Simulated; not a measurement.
# Which transitions make the dielectric constant of HgS?

HgS in the trigonal space group P3₂21; a = 4.145 Å and c = 9.496 Å. The response was computed with r²SCAN, from independent transitions between the bands, on a mesh of 9 × 9 × 3 k-points with the bands interpolated in between, with Gaussian lines of 0.17 eV full width. The field points along the optic axis.

By the Kramers–Kronig relation, ε₂ at all energies fixes ε₁ at zero, which with the ions held still is ε∞.

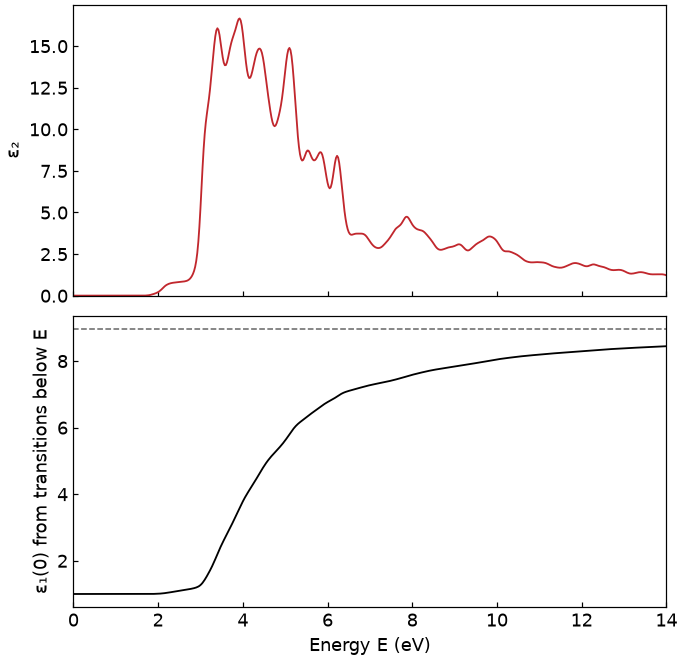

The lower curve adds up the transitions by ε₁(0) = 1 + (2/π) ∫ ε₂(E)/E dE, from zero to the energy on the axis. The dashed line marks where the run's own curve of ε₁ starts, 8.95. Half of what exceeds 1 is reached at 4.6 eV; transitions above 8 eV add 1.36. The integral ends at 8.44, so a small part comes from transitions beyond the plot. Weighted with E instead of 1/E, the same integral counts electrons: up to 14 eV it comes to 8.0 electrons for each HgS.

Local fields, left out here, as a rule lower ε∞. The attraction between electron and hole is left out; it would move strength to lower energies. r²SCAN as a rule gives too small a gap, while the missing spin–orbit coupling, sizeable for Hg, as a rule widens it.

Measured cost: 4.7 min on 4 threads of Intel Xeon at 2.50GHz (Skylake/Cascade Lake), shared host (SCF, optical response and bands, r2SCAN, HgS, 6 atoms, k-mesh 6×6×3, cutoff 500 eV, dense mesh 9×9×3).
